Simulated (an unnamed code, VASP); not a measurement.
# NaH in two plane-wave programs

Aim: how closely do two programs agree when they are given the same cell, functional and k mesh? The cell comes out of the VASP series on this material, whose earlier steps may have relaxed, scaled or displaced it; both programs get it as it stands.

Program: the unnamed code. Level of theory: plane waves, with VASP 6.6.1 beside it; relaxation of cell and atoms at PBEsol and relaxation of cell and atoms at PBE. Results are calculated unless marked as measured.

### Step 1. The structure

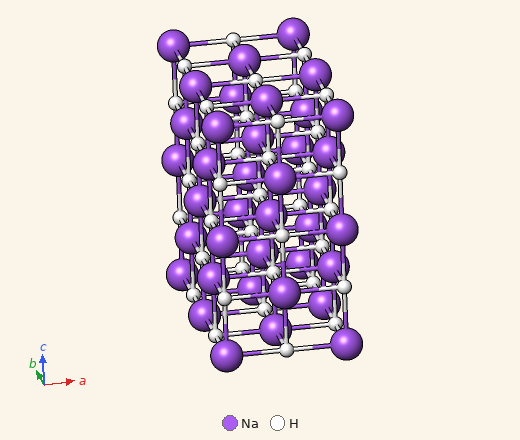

Start, viewed slightly off an axis; sodium purple, hydrogen white. 1×2×2 cells are drawn. This picture shows the conventional cell, with its axes. Some periodic images of atoms are drawn too.

Structure file:

```
Na H
1.0
     0.00000    2.39377    2.39377
     2.39377    0.00000    2.39377
     2.39377    2.39377    0.00000
Na H
1 1
Direct
  0.00000 0.00000 0.00000
  0.50000 0.50000 0.50000
```

### Step 2. VASP: relaxation of cell and atoms, PBEsol

The relaxed volume is the usual yardstick between codes: its relative difference is about their pressure difference at one cell divided by the bulk modulus.

Lines of VASP's logs that name or quote its potential files are left out.

INCAR

```
SYSTEM = NaH
PREC = Accurate
ENCUT = 450
EDIFF = 1E-06
NELM = 100
ISMEAR = 0
SIGMA = 0.03
LREAL = .FALSE.
ALGO = Normal
GGA = PS
NBANDS = 10
LORBIT = 11
LWAVE = .FALSE.
LCHARG = .FALSE.
KPAR = 4
IBRION = 2
NSW = 50
ISIF = 3
EDIFFG = -0.006
```

POSCAR

```
NaH
1.0
    0.0000000000      2.3937711374      2.3937711374
    2.3937711374      0.0000000000      2.3937711374
    2.3937711374      2.3937711374      0.0000000000
Na H
1 1
Direct
    0.0000000000      0.0000000000      0.0000000000
    0.5000000000      0.5000000000      0.5000000000
```

KPOINTS

```
Automatic mesh
0
Gamma
8 8 8
0 0 0
```

The projector-augmented-wave data sets are Na_pv and H (PBE family, release 64).

The run is started by

```bash
> mpirun -np 4 vasp_std
```

Numbers of over 12 decimals in the logs are rounded to 6 here.

Log:

```text
[banner, memory and clock lines left out]
running    4 mpi-ranks, on    1 nodes
 distrk:  each k-point on    1 cores,    4 groups
 distr:  one band on    1 cores,    1 groups

 POSCAR found type information on POSCAR NaH
 POSCAR found :  2 types and       2 ions
|                                                                             |
|               ----> ADVICE to this user running VASP <----                  |
|                                                                             |
|     You enforced a specific xc type in the INCAR file but a different       |
|     [... a line on the potential file left out ...]
|     I HOPE YOU KNOW WHAT YOU ARE DOING!                                     |
|                                                                             |

 LDA part: xc-table for (Slater+PW92), standard interpolation
 POSCAR, INCAR and KPOINTS ok, starting setup
 FFT: planning ... GRIDC
 FFT: planning ... GRID_SOFT
 FFT: planning ... GRID
 WAVECAR not read
 entering main loop
       N       E                     dE             d eps       ncg     rms          rms(c)
DAV:   1     0.292971724843E+02    0.29297E+02   -0.44145E+03   584   0.760E+02
DAV:   2    -0.450426576068E+01   -0.33801E+02   -0.33413E+02   604   0.172E+02
DAV:   3    -0.545722263925E+01   -0.95296E+00   -0.95193E+00   710   0.297E+01
DAV:   4    -0.546308877765E+01   -0.58661E-02   -0.58657E-02   670   0.235E+00
DAV:   5    -0.546314707510E+01   -0.58297E-04   -0.58297E-04   656   0.237E-01    0.292E+00
DAV:   6    -0.516523864983E+01    0.29791E+00   -0.30154E-01   734   0.360E+00    0.136E+00
DAV:   7    -0.508277129200E+01    0.82467E-01   -0.27279E-01   632   0.250E+00    0.321E-01
DAV:   8    -0.508510692269E+01   -0.23356E-02   -0.68547E-03   642   0.108E+00    0.632E-02
DAV:   9    -0.508512474955E+01   -0.17827E-04   -0.61462E-04   724   0.328E-01    0.169E-02
DAV:  10    -0.508511624833E+01    0.85012E-05   -0.33276E-05   648   0.455E-02    0.281E-03
DAV:  11    -0.508511718302E+01   -0.93469E-06   -0.12517E-06   644   0.684E-03
   1 F= -.50851172E+01 E0= -.50851172E+01  d E =-.508512E+01
 curvature:   0.00 expect dE= 0.000E+00 dE for cont linesearch  0.000E+00
 trial: gam= 0.00000 g(F)=  0.205E-63 g(S)=  0.764E-04 ort = 0.000E+00 (trialstep = 0.100E+01)
 search vector abs. value=  0.764E-04
 bond charge predicted
       N       E                     dE             d eps       ncg     rms          rms(c)
DAV:   1    -0.508538565926E+01   -0.26941E-03   -0.64439E-03   630   0.144E+00    0.101E-01
DAV:   2    -0.508523533691E+01    0.15032E-03   -0.16028E-04   642   0.232E-01    0.514E-02
DAV:   3    -0.508518011481E+01    0.55222E-04   -0.79795E-05   644   0.158E-01    0.496E-03
DAV:   4    -0.508517582191E+01    0.42929E-05   -0.31151E-06   604   0.322E-02    0.644E-04
DAV:   5    -0.508517572947E+01    0.92440E-07   -0.25949E-08   306   0.238E-03
   2 F= -.50851757E+01 E0= -.50851757E+01  d E =-.585465E-04
 trial-energy change:   -0.000059  1 .order   -0.000056   -0.000076   -0.000035
 step:   1.8379(harm=  1.8379)  dis= 0.00000  next Energy=    -5.085187 (dE=-0.702E-04)
 bond charge predicted
       N       E                     dE             d eps       ncg     rms          rms(c)
DAV:   1    -0.508535332411E+01   -0.17750E-03   -0.45469E-03   630   0.121E+00    0.846E-02
DAV:   2    -0.508524820246E+01    0.10512E-03   -0.11254E-04   634   0.195E-01    0.431E-02
DAV:   3    -0.508520891609E+01    0.39286E-04   -0.56072E-05   634   0.132E-01    0.416E-03
DAV:   4    -0.508520575762E+01    0.31585E-05   -0.21993E-06   530   0.271E-02    0.534E-04
DAV:   5    -0.508520569039E+01    0.67230E-07   -0.19782E-08   296   0.201E-03
   3 F= -.50852057E+01 E0= -.50852057E+01  d E =-.885074E-04
 curvature:  -0.92 expect dE=-0.310E-05 dE for cont linesearch -0.310E-05
 trial: gam=-0.16600 g(F)=  0.459E-61 g(S)=  0.338E-05 ort = 0.161E-04 (trialstep = 0.117E+01)
 search vector abs. value=  0.149E-06
 reached required accuracy - stopping structural energy minimisation
```

Parts of OUTCAR (step 2):

```text
ion  position               nearest neighbor table
   1  0.000  0.000  0.000-
   2  0.500  0.500  0.500-

  LATTYP: Found a face centered cubic cell.
 ALAT       =     4.7875422748

 Subroutine GETGRP returns: Found 48 space group operations
 (whereof 48 operations were pure point group operations)

The static configuration has the point symmetry O_h .

 Found     29 irreducible k-points:

   k-points           NKPTS =     29   k-points in BZ     NKDIM =     29   number of bands    NBANDS=     10

   dimension x,y,z NGX =    24 NGY =   24 NGZ =   24
   dimension x,y,z NGXF=    48 NGYF=   48 NGZF=   48

   ENCUT  =  450.0 eV  33.07 Ry    5.75 a.u.   5.86  5.86  5.86*2*pi/ulx,y,z

   NELECT =       8.0000    total number of electrons

 k-points in reciprocal lattice and weights: Automatic mesh
   0.00000000  0.00000000  0.00000000       0.002
   0.12500000  0.00000000  0.00000000       0.016
   0.25000000  0.00000000  0.00000000       0.016
   0.37500000  0.00000000  0.00000000       0.016
   0.50000000  0.00000000  0.00000000       0.008
   0.12500000  0.12500000  0.00000000       0.012
   0.25000000  0.12500000  0.00000000       0.047
   0.37500000  0.12500000  0.00000000       0.047
   0.50000000  0.12500000  0.00000000       0.047
[...]
-0.37500000  0.50000000  0.12500000       0.023
  -0.25000000  0.50000000  0.25000000       0.012

 average (electrostatic) potential at core
       1 -48.6414       2 -33.6290

 E-fermi :  -0.7259

 k-point     1 :       0.0000    0.0000    0.0000
  band No.  band energies     occupation
      1     -22.9335      2.00000
      2     -22.9334      2.00000
      3     -22.9334      2.00000
      4      -4.8065      2.00000
      5       9.7133      0.00000
      6      14.6481      0.00000
      7      14.6481      0.00000
      8      14.6481      0.00000
      9      15.6776      0.00000
    ...

 k-point     2 :       0.1250    0.0000    0.0000
  band No.  band energies     occupation
      1     -22.9493      2.00000
      2     -22.9352      2.00000
      3     -22.9352      2.00000
      4      -4.5271      2.00000
      5       8.7553      0.00000
      6      12.0211      0.00000
      7      13.8751      0.00000
      8      13.8751      0.00000
      9      16.6075      0.00000
    ...

 k-point     3 :       0.2500    0.0000    0.0000
  band No.  band energies     occupation
      1     -22.9878      2.00000
      2     -22.9398      2.00000
      3     -22.9398      2.00000
      4      -3.7328      2.00000
      5       6.2722      0.00000
      6      10.5943      0.00000
      7      13.0793      0.00000
      8      13.0793      0.00000
      9      16.5846      0.00000
    ...

  Total       -0.0068297     -0.0068297     -0.0068297     -0.0000000      0.0000000      0.0000000
  in kB       -0.4006007     -0.4006007     -0.4006007     -0.0000000      0.0000000      0.0000000
  external PRESSURE =      -0.4006007 kB  Pullay stress =       0.0000000 kB

  energy-cutoff  :      450.00
  volume of cell :       27.31
      direct lattice vectors                 reciprocal lattice vectors
    -0.000000000  2.390322467  2.390322467    -0.209176798  0.209176798  0.209176798
     2.390322467 -0.000000000  2.390322467     0.209176798 -0.209176798  0.209176798
     2.390322467  2.390322467 -0.000000000     0.209176798  0.209176798 -0.209176798

 POSITION                                       TOTAL-FORCE (eV/Angst)
 -----------------------------------------------------------------------------------
      2.39032      2.39032     -0.00000         0.000000      0.000000      0.000000
      2.39032      2.39032      2.39032        -0.000000     -0.000000     -0.000000
 -----------------------------------------------------------------------------------
    total drift:                                0.000000      0.000000     -0.000000

  FREE ENERGIE OF THE ION-ELECTRON SYSTEM (eV)
  ---------------------------------------------------
  free  energy   TOTEN  =        -5.0852056904 eV

  energy  without entropy=       -5.0852056904  energy(sigma->0) =       -5.08520569

 reached required accuracy - stopping structural energy minimisation

 total charge
# of ion       s       p       d       tot
------------------------------------------
    1        0.064   5.993   0.000   6.057
    2        0.505   0.001   0.000   0.505
--------------------------------------------------
tot          0.569   5.993   0.000   6.562

[... 3 further parts left out ...]
```

CONTCAR:

```
NaH
   1.00000000000000
    -0.0000000000000000    2.3903224672236885    2.3903224672236885
     2.3903224672236885   -0.0000000000000000    2.3903224672236885
     2.3903224672236885    2.3903224672236885   -0.0000000000000000
  Na              H
     1     1
Direct
     0.0000000000000000    0.0000000000000000    1.0000000000000000
     0.5000000000000000    0.5000000000000000    0.5000000000000000
```

### Step 3. The unnamed code: relaxation of cell and atoms, PBEsol

The unnamed code runs on its default PAW (the set named soft_2) files.

The same cell, functional, mesh and smearing now go to the unnamed code, which takes its cutoff from its data sets.

input.yaml

```yaml
crystal:
  lattice:
    - [0.0, 2.3937711374, 2.3937711374]
    - [2.3937711374, 0.0, 2.3937711374]
    - [2.3937711374, 2.3937711374, 0.0]
  atoms:
    - { symbol: Na, position: [0.0, 0.0, 0.0] }
    - { symbol: H, position: [0.5, 0.5, 0.5] }
hamiltonian:
  xc: pbesol
  pseudopotentials: { kind: paw }
kpoints:
  mp_grid: { grid: [8, 8, 8] }
scf:
  occupations: { method: gaussian, width: 0.03 }
relax:
  f_tol: 0.01
  max_steps: 60
  cell: { stress_tol: 0.05 }
output:
  forces: true
  stress: true
```

The run is started by

```bash
> dft run input.yaml --threads 4 --pin off --max-ram 9216MiB --backend cpu --events-out ev --progress --plain --runs-dir out
```

Log:

```text
Engine: dft, aarch64-unknown-linux-gnu
Pseudopotentials: kind: paw
Pseudopotential: Na, paw, valence charge 9, recommended cutoff 420 eV (normal), Na.paw
Pseudopotential: H, paw, valence charge 1, recommended cutoff 420 eV (normal), H.paw
Functional definition: PBEsol
  exchange = pbesol_x
  correlation = pbesol_c
Crystal: 2 atoms, lattice volume = 27.433 Å³
Basis set: ecut = 420 eV, 537 PW (Γ), exchange–correlation on 48×48×48 points (8 copies of the dense FFT grid, shifted against one another)
Bands: 9, of which v1, the nominal top of the filled ones, is band 5 counted from 1 (4 counted from 0)
Symmetry: 48 space group operations
Space group: Fm-3m (ITA 225), of the structure as read, at distance tolerance 3.0e-5 Å
k-points: 29 of 512
Non-local potential: Na, projectors of the file, l = 0: 3, l = 1: 2, l = 2: 1
Non-local potential: H, projectors of the file, l = 0: 2, l = 1: 1
PAW form: soft (Blöchl's): semilocal exchange-correlation on the pseudo side does not see the compensation charge
PAW frozen core: Na, regenerated for the run's functional, and the local potential with it (the file was generated under x = pbe(κ = 0.804, μ = 0.219515), c = pbe(β = 0.066725))
PAW one-centre angular grid: Na, 110 points (default); XC on 64 Gauss nodes
PAW one-centre angular grid: H, 110 points (default); XC on 64 Gauss nodes
Initial density: superposition of atomic densities (neutral atoms: chi_scale 0, normalization atom), corrected by the library's trained network
Initial wavefunctions: pseudopotential atomic-orbital guess
Functional: x = pbesol(κ = 0.804, μ = 0.123457), c = pbesol(β = 0.046)
SCF iter   1: F=—  HF=-1491.914737 eV  |F-HF|=—  |Δ(HF+E_count)|=         —  Δρ=6.63e-3  dr2=1.03e-2  ethr=1.77e-3  ⟨swp⟩=5.8  Hψ=1744  notcnv=0
preconditioner: auto → none  [insulator: Δε(μ)=3.512 eV  Ē_g=11.109 eV  σ=0.030 eV  W_gap=1.00  n_scr=8 (ndim 8)  ℏωp=10.0 eV  f_vac=0.000  D(μ)=0.00/eV (n_scr^D=0)  ε∞_Penn≈1.8]
SCF iter   2: F=—  HF=-1491.910857 eV  |F-HF|=—  |Δ(HF+E_count)|=   3.88e-3  Δρ=1.92e-3  dr2=9.22e-4  ethr=1.03e-4  ⟨swp⟩=2.0  Hψ=582  notcnv=0
SCF iter   3: F=—  HF=-1491.910574 eV  |F-HF|=—  |Δ(HF+E_count)|=   2.83e-4  Δρ=8.90e-5  dr2=1.20e-6  ethr=9.22e-6  ⟨swp⟩=2.0  Hψ=289  notcnv=0
SCF iter   4: F=—  HF=-1491.910568 eV  |F-HF|=—  |Δ(HF+E_count)|=   5.96e-6  Δρ=2.87e-5  dr2=1.20e-7  ethr=1.20e-8  ⟨swp⟩=2.0  Hψ=298  notcnv=0
iter 5 did not close the SCF: its close was put off for the readings that it lacked (scf_convergence_deferred on its scf_iter line)
SCF iter   5: F=-1491.910568 eV  HF=-1491.910568 eV  |F-HF|=7.24e-10  |Δ(HF+E_count)|=   3.10e-7  Δρ=4.85e-6  dr2=5.61e-9  ethr=1.20e-9  ⟨swp⟩=3.0  Hψ=406  notcnv=0
SCF iter   6: F=-1491.910568 eV  HF=-1491.910568 eV  |F-HF|=1.36e-11  |Δ(HF+E_count)|=  3.59e-10  Δρ=3.47e-7  dr2=1.01e-11  ethr=5.61e-11  ⟨swp⟩=1.9  Hψ=783  notcnv=0
SCF 1 converged in 6 iterations: F = -1491.910568 eV  dr2 = 1.01e-11
  greatest PAW one-centre occupation: 0.999 electrons in one spin orbital (limit 2), on the Na atom at site 0 (counted from 0), in its partial waves of l = 0
relax step   1: F+E_penalty+E_count = -1491.91056823 eV  Δ(F+E_penalty+E_count) = +0.000e0 eV  max|allowed force component| = 5.845e-31 eV/Å  Δτ_max = 0.0000 Å  P = +0.063 GPa  Ω = 27.433 Å³  (6 SCF iters, dr2 threshold 1.00e-7 eV, accepted)
[...]
relax step   2: F+E_penalty+E_count = -1491.91055782 eV  Δ(F+E_penalty+E_count) = +1.040e-5 eV  max|allowed force component| = 1.315e-31 eV/Å  Δτ_max = 0.0000 Å  P = +0.007 GPa  Ω = 27.497 Å³  energy of the carried Pulay correction = -2.436e-5 eV  (3 SCF iters, dr2 threshold 1.01e-8 eV, accepted)
[...]
relax step   3: F+E_penalty+E_count = -1491.91058832 eV  Δ(F+E_penalty+E_count) = -3.049e-5 eV  max|allowed force component| = 3.431e-31 eV/Å  Δτ_max = 0.0000 Å  P = +0.008 GPa  Ω = 27.497 Å³  stress off target by 7.52e-3 GPa  SCF on the basis re-selected at this cell (its energy is not comparable with the rows above)  (4 SCF iters)
basis re-selected at this cell: Δ(F+E_penalty+E_count) = -3.049e-5 eV, ΔP = +0.000 GPa vs the last step (what re-selecting the basis moved, of the pressure what is left beyond the Pulay correction that the steps carried, after the strain that the cell walked since its last selection, with what the two solves' SCF thresholds leave and, on support functions, any second-order correction that the steps lacked; it is no m [...]
SCF converged after 4 iterations
Free energy (F): -1491.910588 eV
Harris-Foulkes:  -1491.910588 eV  (|F-HF|=2.27e-12)
Internal energy: -1491.910588 eV  (E = F + TS)
E sigma→0 (E₀):  -1491.910588 eV
Fermi energy:    2.781750 eV
--- Per-component energies (eV) ---
  E_band       = -224.448345
  E_kinetic    = 133.887423
  E_local      = -1320.284171  (includes V_loc(G=0)·N_el)
  E_nonlocal   = 117.281318
  E_hartree    = 472.587723
  E_xc         = -47.214407
  E_vxc        = -61.147004  (∫ρ·V_xc dr)
  E_paw        = -253.790632  (= ΣΔE_a)
  E_vpaw       = -39.360452  (= ΣTr[D̂ρ^β])
  E_aug_tail   = -0.000911  (compensation charges beyond the density's cutoff)
  E_ewald      = -594.431624
  E_core_change = 0.054694  (= ΣΔE_core)
  E_smearing   = -0.000000  (= −TS)
  E_closure    = 0.000000  (closes the sum)
  Σ components = -1491.910588   (vs F -1491.910588, Δ=0.00e0)
--- Forces (eV/Å), atoms counted from 1 ---
  atom   1  Na    -0.00000000     0.00000000     0.00000000
  atom   2  H      0.00000000    -0.00000000    -0.00000000
  max |Σ_I F_I| component: 5.63e-31 eV/Å
--- Stress (GPa, compression-positive) ---
        0.007524       0.000000       0.000000
        0.000000       0.007524       0.000000
        0.000000       0.000000       0.007524
  P = ⅓ Tr σ = 0.0075 GPa (0.075 kbar)
--- Relaxed structure (2 steps of the walk, 2 accepted, 1 SCFs on fresh bases) ---
  F+E_penalty+E_count = -1491.91058832 eV   max|allowed force component| = 3.431e-31 eV/Å   (the final SCF, on the basis selected at the relaxed cell)
  cell:  # Å, volume = 27.4968 Å³
    - [0, 2.395618, 2.395618]
    - [2.395618, 0, 2.395618]
    - [2.395618, 2.395618, 0]
  atoms:
    - { symbol: Na, position: [0, 0, 0] }
    - { symbol: H, position: [0.5, 0.5, 0.5] }
```

Wall time 1.2 s (4 threads of Arm Neoverse V1, shared host); peak memory 0.26 GiB.

### Step 4. Differences

Known differences besides the PAW data sets themselves: both relaxations stop at a tolerance, which leaves soft axes loose, and VASP keeps its plane-wave basis; the data sets hold 10 valence electrons in the unnamed code (default PAW (the set named soft_2) files) and 8 in VASP; the cutoff is 420 eV in the unnamed code and 450 eV in VASP; the unnamed code makes its cores anew for this functional, VASP keeps those of its PBE data sets; VASP leaves aspherical gradient terms in its spheres out (LASPH is not set), the unnamed code keeps them; the unnamed code adds a Pulay correction to the stress that steers its cell, VASP none. Total energies have different zeros and are not compared.

Both answers:

| quantity | unnamed code | VASP | difference |
| --- | --- | --- | --- |
| volume (Å³) | 27.50 | 27.31 | +0.67 % |
| edge a after relaxation, in the typed setting (Å) | 3.388 | 3.380 | +0.22 % |

The walks stopped with 0.01 GPa left in the unnamed code and -0.04 GPa in VASP; each walk ends within a tolerance, so the volume difference is uncertain by about these residues over the bulk modulus, most in soft cells.

[end of part 1 of 2]

[Lines on the potential files, build, host, timing and source positions are cut from VASP's logs without a mark.]

[Logs are printed without paths, hosts, clocks, repeated set-up lines and the standing remarks that a program may print on its own settings, such as how far it seeks lower states.]

[Hosts, paths, dates, database ids (printed as entryN), source tags and the programs' standing remarks are cut or masked in the printed files.]
